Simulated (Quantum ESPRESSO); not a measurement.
# Carriers in CdSe, part 4 of 5

Wanted: the gap, valleys, effective masses and constant-relaxation-time transport of CdSe.

Quantum ESPRESSO 7.5; DFT LDA, scalar-relativistic, plane waves, GBRV ultrasoft pseudopotentials.

So far, gap on the ground-state mesh (eV): step 2 (a first look on a coarse mesh) 0.242; step 3 (relaxation) 0.365. The relaxed cell has a = 6.015 Å (conventional setting).

### Step 5. Bands over the whole zone

A mesh of 20×20×20 points at fixed density shows where the extrema lie and feeds the interpolation.

Contents of nscf.in:

```
&CONTROL
  verbosity = 'high'
  calculation = 'nscf'
  prefix      = 'x'
  outdir      = './tmp'
  pseudo_dir  = './pseudo'
/
&SYSTEM
  nbnd = 17
  ibrav       = 0
  nat         = 2
  ntyp        = 2
  ecutwfc     = 40.0
  ecutrho     = 240.0
  occupations = 'smearing'
  smearing    = 'gaussian'
  degauss     = 0.002
/
&ELECTRONS
  diago_full_acc = .true.
  diago_thr_init = 1.0d-9
  conv_thr         = 1.0d-12
  mixing_beta      = 0.7
  electron_maxstep = 100
/
ATOMIC_SPECIES
 Cd    112.4140  Cd.upf
 Se     78.9710  Se.upf
CELL_PARAMETERS angstrom
     0.000000000    3.007511480    3.007511480
     3.007511480    0.000000000    3.007511480
     3.007511480    3.007511480    0.000000000
ATOMIC_POSITIONS crystal
 Cd     0.000000000   0.000000000   0.000000000
 Se     0.750000000   0.750000000   0.750000000
K_POINTS automatic
 20 20 20 0 0 0
```

Command:

```bash
OMP_NUM_THREADS=1 mpirun -n 4 pw.x -nk 4 -in nscf.in > nscf.out
```

Log:

```text
[banner, memory and clock lines left out]
Program PWSCF v.7.5

     Atomic positions and unit cell read from directory:
     ./tmp/x.save/

     Message from routine setup:
     using ibrav=0 with symmetry is DISCOURAGED, use correct ibrav instead

     G-vector sticks info

     bravais-lattice index     =            0
     lattice parameter (alat)  =       8.0375  a.u.
     unit-cell volume          =     367.1542 (a.u.)^3
     number of atoms/cell      =            2
     number of atomic types    =            2
     number of electrons       =        18.00
     number of Kohn-Sham states=           17
     kinetic-energy cutoff     =      40.0000  Ry
     charge density cutoff     =     240.0000  Ry
     Exchange-correlation= SLA  PZ   NOGX NOGC
                           (   1   1   0   0   0   0   0)

     celldm(1)=   8.037503  celldm(2)=   0.000000  celldm(3)=   0.000000
     celldm(4)=   0.000000  celldm(5)=   0.000000  celldm(6)=   0.000000

     crystal axes: (cart. coord. in units of alat)
               a(1) = (   0.000000   0.707107   0.707107 )
               a(2) = (   0.707107   0.000000   0.707107 )
               a(3) = (   0.707107   0.707107   0.000000 )

     reciprocal axes: (cart. coord. in units 2 pi/alat)
               b(1) = ( -0.707107  0.707107  0.707107 )
               b(2) = (  0.707107 -0.707107  0.707107 )
               b(3) = (  0.707107  0.707107 -0.707107 )

     PseudoPot. # 1 for Cd read from file:
     ./pseudo/Cd.upf
     Pseudo is Ultrasoft + core correction, Zval = 12.0
     Using radial grid of  889 points,  6 beta functions with:
                l(1) =   0
                l(2) =   0
                l(3) =   1
                l(4) =   1
                l(5) =   2
                l(6) =   2
     Q(r) pseudized with  6 coefficients,  rinner =    1.000   1.000   1.000
                                                       1.000   1.000

     PseudoPot. # 2 for Se read from file:
     ./pseudo/Se.upf
     Pseudo is Ultrasoft + core correction, Zval =  6.0
     Using radial grid of  877 points,  6 beta functions with:
                l(1) =   0
                l(2) =   0
                l(3) =   1
                l(4) =   1
                l(5) =   2
                l(6) =   2
     Q(r) pseudized with  8 coefficients,  rinner =    1.300   1.300   1.300
                                                       1.300   1.300

     atomic species   valence    mass     pseudopotential
     Cd               12.00   112.41400     Cd( 1.00)
     Se                6.00    78.97100     Se( 1.00)

     24 Sym. Ops. (no inversion) found

   Cartesian axes

     site n.     atom                  positions (alat units)
         1        Cd     tau(   1) = (   0.0000000   0.0000000   0.0000000  )
         2        Se     tau(   2) = (   1.0606602   1.0606602   1.0606602  )

   Crystallographic axes

     site n.     atom                  positions (cryst. coord.)
         1        Cd     tau(   1) = (  0.0000000  0.0000000  0.0000000  )
         2        Se     tau(   2) = (  0.7500000  0.7500000  0.7500000  )

     number of k points=   256  Gaussian smearing, width (Ry)=  0.0020
                       cart. coord. in units 2pi/alat
        k(    1) = (   0.0000000   0.0000000   0.0000000), wk =   0.0002500
        k(    2) = (   0.0353553   0.0353553  -0.0353553), wk =   0.0020000
        k(    3) = (   0.0707107   0.0707107  -0.0707107), wk =   0.0020000
        k(    4) = (   0.1060660   0.1060660  -0.1060660), wk =   0.0020000
        k(    5) = (   0.1414214   0.1414214  -0.1414214), wk =   0.0020000
        k(    6) = (   0.1767767   0.1767767  -0.1767767), wk =   0.0020000
        [...]

                       cryst. coord.
        k(    1) = (   0.0000000   0.0000000   0.0000000), wk =   0.0002500
        k(    2) = (  -0.0000000  -0.0000000   0.0500000), wk =   0.0020000
        k(    3) = (  -0.0000000  -0.0000000   0.1000000), wk =   0.0020000
        k(    4) = (   0.0000000   0.0000000   0.1500000), wk =   0.0020000
        k(    5) = (  -0.0000000  -0.0000000   0.2000000), wk =   0.0020000
        k(    6) = (   0.0000000   0.0000000   0.2500000), wk =   0.0020000
        [...]

     Dense  grid:    23049 G-vectors     FFT dimensions: (  40,  40,  40)

     Smooth grid:    12507 G-vectors     FFT dimensions: (  36,  36,  36)

     Dynamical RAM for                 wfc:       0.41 MB

     Dynamical RAM for     wfc (w. buffer):       0.41 MB

     Dynamical RAM for           str. fact:       0.70 MB

     Dynamical RAM for           local pot:       0.00 MB

     Dynamical RAM for          nlocal pot:       0.86 MB

     Dynamical RAM for                qrad:       2.49 MB

     Dynamical RAM for          rho,v,vnew:       2.52 MB

     Dynamical RAM for           G-vectors:       1.41 MB

     Dynamical RAM for          h,s,v(r/c):       0.05 MB

     Dynamical RAM for          <psi|beta>:       0.01 MB

     Dynamical RAM for                 psi:       0.81 MB

     Dynamical RAM for                hpsi:       0.81 MB

     Dynamical RAM for                spsi:       0.81 MB

     Dynamical RAM for      wfcinit/wfcrot:       0.82 MB

     Dynamical RAM for           addusdens:      16.71 MB

     Check: negative core charge=   -0.000001

     The potential is recalculated from file :
     ./tmp/x.save/charge-density

     negative rho (up, down):  2.192E-02 0.000E+00
     Starting wfcs are   13 randomized atomic wfcs +    4 random wfcs

     Band Structure Calculation
     Davidson diagonalization with overlap

     Computing kpt #:     1  of    64 on this pool

     Computing kpt #:     2  of    64 on this pool

     Computing kpt #:     3  of    64 on this pool

     Computing kpt #:     4  of    64 on this pool

     Computing kpt #:     5  of    64 on this pool

     Computing kpt #:     6  of    64 on this pool

     Computing kpt #:     7  of    64 on this pool

     Computing kpt #:     8  of    64 on this pool

     Computing kpt #:     9  of    64 on this pool

     Computing kpt #:    10  of    64 on this pool

     Computing kpt #:    11  of    64 on this pool

     Computing kpt #:    12  of    64 on this pool

     Computing kpt #:    13  of    64 on this pool

     Computing kpt #:    14  of    64 on this pool

     Computing kpt #:    15  of    64 on this pool

     Computing kpt #:    16  of    64 on this pool

[...]
Computing kpt #:    57  of    64 on this pool

     Computing kpt #:    58  of    64 on this pool

     Computing kpt #:    59  of    64 on this pool

     Computing kpt #:    60  of    64 on this pool

     Computing kpt #:    61  of    64 on this pool

     Computing kpt #:    62  of    64 on this pool

     Computing kpt #:    63  of    64 on this pool

     Computing kpt #:    64  of    64 on this pool

     ethr =  1.00E-09,  avg # of iterations = 48.5

     End of band structure calculation

          k = 0.0000 0.0000 0.0000 (  1471 PWs)   bands (ev):

    -7.4741  -2.6135  -2.6135  -2.6135  -2.1940  -2.1940   5.4274   5.4274
     5.4274   5.7921  11.1985  11.1985  11.1985  15.0074  16.6798  16.6798
    17.3518

          k = 0.0354 0.0354-0.0354 (  1540 PWs)   bands (ev):

    -7.4642  -2.6105  -2.6105  -2.6066  -2.1946  -2.1946   4.9971   5.4034
     5.4034   6.1846  11.1420  11.2369  11.2369  15.1756  16.3636  16.3636
    17.1835

          k = 0.0707 0.0707-0.0707 (  1543 PWs)   bands (ev):

    -7.4352  -2.6012  -2.6012  -2.5841  -2.1953  -2.1953   4.4027   5.3353
     5.3353   6.6611  11.0267  11.3431  11.3431  15.5712  15.9447  15.9447
    16.9116

          k = 0.1061 0.1061-0.1061 (  1546 PWs)   bands (ev):

    -7.3899  -2.5871  -2.5871  -2.5441  -2.1958  -2.1958   3.7871   5.2334
     5.2334   7.0651  10.9573  11.4903  11.4903  15.6309  15.6309  15.7737
    17.0472

     [... levels at further points cut ...]
          k =-0.7071 0.3536 0.0000 (  1564 PWs)   bands (ev):

    -6.9251  -2.4132  -2.3980  -2.2336  -2.1928  -1.6675   1.1579   2.9856
     3.0088  10.4433  10.4887  11.7450  12.8450  15.9522  18.0109  18.5432
    18.7249

     the Fermi energy is     5.6181 ev
     (compare with:     5.5542 eV, computed in scf)

     XML data file, pseudopotentials, collected wavefunctions
```

The job ended after 45 s (4 MPI ranks of Arm Neoverse V1, shared host; peak memory 0.08 GiB; 3 min of CPU time).

Numbers from this step:

```
gap on the band mesh : 0.3646 eV
```

### Step 6. Bands along a path

Eigenvalues along a path through the zone show the dispersion between the points of the mesh.

A path through the symmetry points, for the eye.

bands.in, as its differences from nscf.in of step 5:

```diff
@@ -2,3 +2,3 @@
   verbosity = 'high'
-  calculation = 'nscf'
+  calculation = 'bands'
   prefix      = 'x'
@@ -35,3 +35,12 @@
  Se     0.750000000   0.750000000   0.750000000
-K_POINTS automatic
- 20 20 20 0 0 0
+K_POINTS crystal
+ 50
+   0.000000000  0.000000000  0.000000000 1
+  -0.062500000 -0.062500000  0.000000000 1
+  -0.125000000 -0.125000000  0.000000000 1
+  -0.187500000 -0.187500000  0.000000000 1
+  -0.250000000 -0.250000000  0.000000000 1
+  -0.312500000 -0.312500000  0.000000000 1
+  -0.375000000 -0.375000000  0.000000000 1
+  -0.437500000 -0.437500000  0.000000000 1
+      [... 42 more points cut here ...]
```

Command:

```bash
OMP_NUM_THREADS=1 mpirun -n 4 pw.x -nk 4 -in bands.in > bands.out
```

Log:

```text
[banner, memory and clock lines left out]
Program PWSCF v.7.5

     Atomic positions and unit cell read from directory:
     ./tmp/x.save/

     Message from routine setup:
     using ibrav=0 with symmetry is DISCOURAGED, use correct ibrav instead

     G-vector sticks info

     bravais-lattice index     =            0
     lattice parameter (alat)  =       8.0375  a.u.
     unit-cell volume          =     367.1542 (a.u.)^3
     number of atoms/cell      =            2
     number of atomic types    =            2
     number of electrons       =        18.00
     number of Kohn-Sham states=           17
     kinetic-energy cutoff     =      40.0000  Ry
     charge density cutoff     =     240.0000  Ry
     Exchange-correlation= SLA  PZ   NOGX NOGC
                           (   1   1   0   0   0   0   0)

     celldm(1)=   8.037503  celldm(2)=   0.000000  celldm(3)=   0.000000
     celldm(4)=   0.000000  celldm(5)=   0.000000  celldm(6)=   0.000000

     crystal axes: (cart. coord. in units of alat)
               a(1) = (   0.000000   0.707107   0.707107 )
               a(2) = (   0.707107   0.000000   0.707107 )
               a(3) = (   0.707107   0.707107   0.000000 )

     reciprocal axes: (cart. coord. in units 2 pi/alat)
               b(1) = ( -0.707107  0.707107  0.707107 )
               b(2) = (  0.707107 -0.707107  0.707107 )
               b(3) = (  0.707107  0.707107 -0.707107 )

     PseudoPot. # 1 for Cd read from file:
     ./pseudo/Cd.upf
     Pseudo is Ultrasoft + core correction, Zval = 12.0
     Using radial grid of  889 points,  6 beta functions with:
                l(1) =   0
                l(2) =   0
                l(3) =   1
                l(4) =   1
                l(5) =   2
                l(6) =   2
     Q(r) pseudized with  6 coefficients,  rinner =    1.000   1.000   1.000
                                                       1.000   1.000

     PseudoPot. # 2 for Se read from file:
     ./pseudo/Se.upf
     Pseudo is Ultrasoft + core correction, Zval =  6.0
     Using radial grid of  877 points,  6 beta functions with:
                l(1) =   0
                l(2) =   0
                l(3) =   1
                l(4) =   1
                l(5) =   2
                l(6) =   2
     Q(r) pseudized with  8 coefficients,  rinner =    1.300   1.300   1.300
                                                       1.300   1.300

     atomic species   valence    mass     pseudopotential
     Cd               12.00   112.41400     Cd( 1.00)
     Se                6.00    78.97100     Se( 1.00)

     24 Sym. Ops. (no inversion) found

   Cartesian axes

     site n.     atom                  positions (alat units)
         1        Cd     tau(   1) = (   0.0000000   0.0000000   0.0000000  )
         2        Se     tau(   2) = (   1.0606602   1.0606602   1.0606602  )

   Crystallographic axes

     site n.     atom                  positions (cryst. coord.)
         1        Cd     tau(   1) = (  0.0000000  0.0000000  0.0000000  )
         2        Se     tau(   2) = (  0.7500000  0.7500000  0.7500000  )

     number of k points=    50  Gaussian smearing, width (Ry)=  0.0020
                       cart. coord. in units 2pi/alat
        k(    1) = (   0.0000000   0.0000000   0.0000000), wk =   0.0400000
        k(    2) = (   0.0000000   0.0000000  -0.0883883), wk =   0.0400000
        k(    3) = (   0.0000000   0.0000000  -0.1767767), wk =   0.0400000
        k(    4) = (  -0.0000000   0.0000000  -0.2651650), wk =   0.0400000
        k(    5) = (   0.0000000   0.0000000  -0.3535534), wk =   0.0400000
        k(    6) = (   0.0000000  -0.0000000  -0.4419417), wk =   0.0400000
        [...]

                       cryst. coord.
        k(    1) = (   0.0000000   0.0000000   0.0000000), wk =   0.0400000
        k(    2) = (  -0.0625000  -0.0625000   0.0000000), wk =   0.0400000
        k(    3) = (  -0.1250000  -0.1250000   0.0000000), wk =   0.0400000
        k(    4) = (  -0.1875000  -0.1875000   0.0000000), wk =   0.0400000
        k(    5) = (  -0.2500000  -0.2500000   0.0000000), wk =   0.0400000
        k(    6) = (  -0.3125000  -0.3125000   0.0000000), wk =   0.0400000
        [...]

     Dense  grid:    23049 G-vectors     FFT dimensions: (  40,  40,  40)

     Smooth grid:    12507 G-vectors     FFT dimensions: (  36,  36,  36)

     Dynamical RAM for                 wfc:       0.41 MB

     Dynamical RAM for     wfc (w. buffer):       0.41 MB

     Dynamical RAM for           str. fact:       0.70 MB

     Dynamical RAM for           local pot:       0.00 MB

     Dynamical RAM for          nlocal pot:       0.86 MB

     Dynamical RAM for                qrad:       2.49 MB

     Dynamical RAM for          rho,v,vnew:       2.52 MB

     Dynamical RAM for           G-vectors:       1.41 MB

     Dynamical RAM for          h,s,v(r/c):       0.05 MB

     Dynamical RAM for          <psi|beta>:       0.01 MB

     Dynamical RAM for                 psi:       0.81 MB

     Dynamical RAM for                hpsi:       0.81 MB

     Dynamical RAM for                spsi:       0.81 MB

     Dynamical RAM for      wfcinit/wfcrot:       0.82 MB

     Dynamical RAM for           addusdens:      16.71 MB

     Check: negative core charge=   -0.000001

     The potential is recalculated from file :
     ./tmp/x.save/charge-density

     negative rho (up, down):  2.192E-02 0.000E+00
     Starting wfcs are   13 randomized atomic wfcs +    4 random wfcs

     Band Structure Calculation
     Davidson diagonalization with overlap

     Computing kpt #:     1  of    13 on this pool

     Computing kpt #:     2  of    13 on this pool

     Computing kpt #:     3  of    13 on this pool

     Computing kpt #:     4  of    13 on this pool

     Computing kpt #:     5  of    13 on this pool

     Computing kpt #:     6  of    13 on this pool

     Computing kpt #:     7  of    13 on this pool

     Computing kpt #:     8  of    13 on this pool

     Computing kpt #:     9  of    13 on this pool

     Computing kpt #:    10  of    13 on this pool

     Computing kpt #:    11  of    13 on this pool

     Computing kpt #:    12  of    13 on this pool

     Computing kpt #:    13  of    13 on this pool

     ethr =  1.00E-09,  avg # of iterations = 49.5

     End of band structure calculation

          k = 0.0000 0.0000 0.0000 (  1471 PWs)   bands (ev):

    -7.4741  -2.6135  -2.6135  -2.6135  -2.1940  -2.1940   5.4274   5.4274
     5.4274   5.7921  11.1985  11.1985  11.1985  15.0074  16.6798  16.6798
    17.3518

          k = 0.0000 0.0000-0.0884 (  1543 PWs)   bands (ev):

    -7.4535  -2.6043  -2.6042  -2.6042  -2.1981  -2.1918   4.8011   5.3247
     5.3247   6.4499  10.9706  11.3380  11.3380  15.3200  15.7640  16.7094
    17.4876

          k = 0.0000 0.0000-0.1768 (  1547 PWs)   bands (ev):

    -7.3946  -2.5764  -2.5764  -2.5749  -2.2078  -2.1847   4.0638   5.0512
     5.0512   7.2633  10.4634  11.7254  11.7254  14.5335  16.2929  16.7974
    17.8915

          k =-0.0000 0.0000-0.2652 (  1559 PWs)   bands (ev):

    -7.3058  -2.5330  -2.5330  -2.5236  -2.2173  -2.1740   3.3619   4.6819
     4.6819   8.0215   9.9091  12.2950  12.2950  13.6442  16.9401  17.4485
    18.5519

     [... levels at further points cut ...]
          k = 0.0000 0.0000-0.7071 (  1588 PWs)   bands (ev):

    -6.9241  -2.4173  -2.3200  -2.3200  -2.1282  -1.8169   1.0788   3.3984
     3.3984   8.2961   9.0506  14.4170  15.6268  15.6268  17.8074  18.8501
    18.8501

     XML data file, pseudopotentials, collected wavefunctions
```

It took 9.5 s on 4 MPI ranks; peak memory 0.09 GiB; 38 s of CPU time.

The electronic bands at the labelled points (eV, zero at the Fermi or highest occupied level of the dense run; v1 is the highest filled band, c1 the lowest empty one):

| point | v3 | v2 | v1 | c1 | c2 |
| --- | --- | --- | --- | --- | --- |
| Γ | -0.19 | -0.19 | -0.19 | 0.17 | 5.58 |
| X | -4.54 | -2.22 | -2.22 | 2.68 | 3.43 |
| U | -4.49 | -2.94 | -1.85 | 3.32 | 4.88 |
| jump to K | -4.49 | -2.94 | -1.85 | 3.32 | 4.88 |
| Γ | -0.19 | -0.19 | -0.19 | 0.17 | 5.58 |
| L | -4.91 | -1.02 | -1.02 | 1.99 | 6.14 |
| W | -4.46 | -2.63 | -2.61 | 4.83 | 4.87 |
| X | -4.54 | -2.22 | -2.22 | 2.68 | 3.43 |

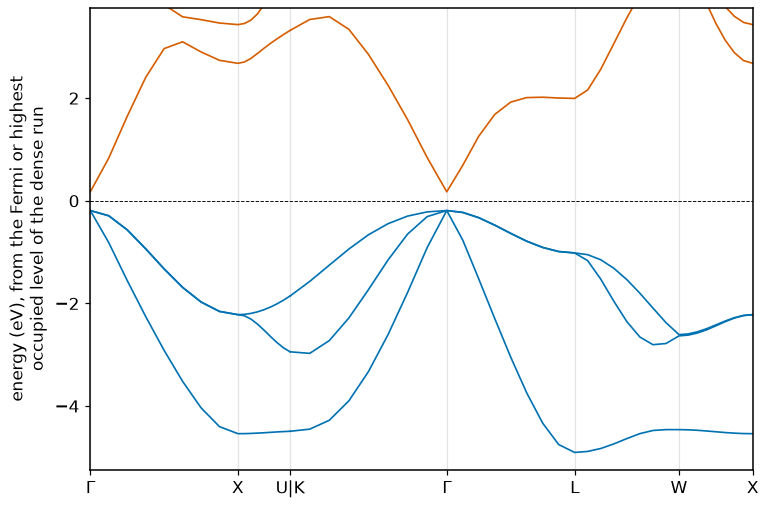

Electronic bands along the path; lines of filled and empty bands in two colours.

The path shows a direct gap of 0.36 eV (valence top at Γ, conduction bottom at Γ).

[end of part 4 of 5]

[Launcher and loader lines and one remark on files are left out of these logs.]

[Logs are printed without paths, hosts, clocks, repeated set-up lines and the standing remarks that a program may print on its own settings, such as how far it seeks lower states.]

[Hosts, paths, dates, database ids (printed as entryN), source tags and the programs' standing remarks are cut or masked in the printed files.]
